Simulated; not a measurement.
System: EuGe2, space group P-3m1, 3 atoms in the cell, EuGe2 type.

```
Eu Ge
1.0
     4.35825    0.00000    0.00000
    -2.17913    3.77436    0.00000
     0.00000    0.00000    4.29063
Eu Ge
1 2
Direct
  0.00000 0.00000 0.00000
  0.66667 0.33333 0.51573
  0.33333 0.66667 0.48427
```

Method: DFT LDA+U, spin-orbit coupling, plane waves, PAW, Ueff = 4 eV on Eu f, 8×8×8 k mesh, 420 eV cutoff, Gaussian smearing of 0.05 eV.

How will the Eu f shell be filled?

Counting eigenvalues over 0.6 as filled, Eu has 7 filled f states (f⁷); the eigenvalues sum to 6.9.

The run is magnetic, with a net spin moment of 7.0 μB a cell, so time reversal doesn't pair the spinor levels. Open shells can settle in several states, and this one need not be the lowest.

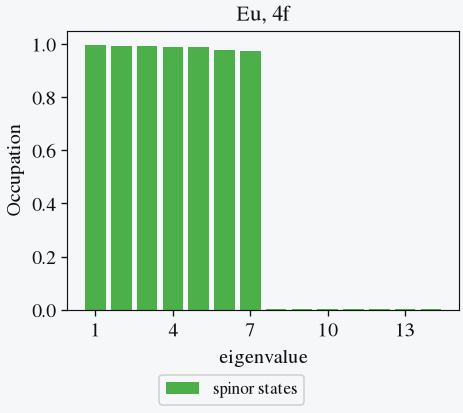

Eigenvalues of the local occupation matrix of the f shell (Löwdin-orthogonalised atomic projectors).

Cost: the LDA+U single point with spin-orbit coupling behind this (3 atoms in its input) needed 2.9 min of wall time on 4 threads of Arm Neoverse V1, with a peak memory of 2.1 GiB. The host was shared, so the time is rough. The program was a development build.
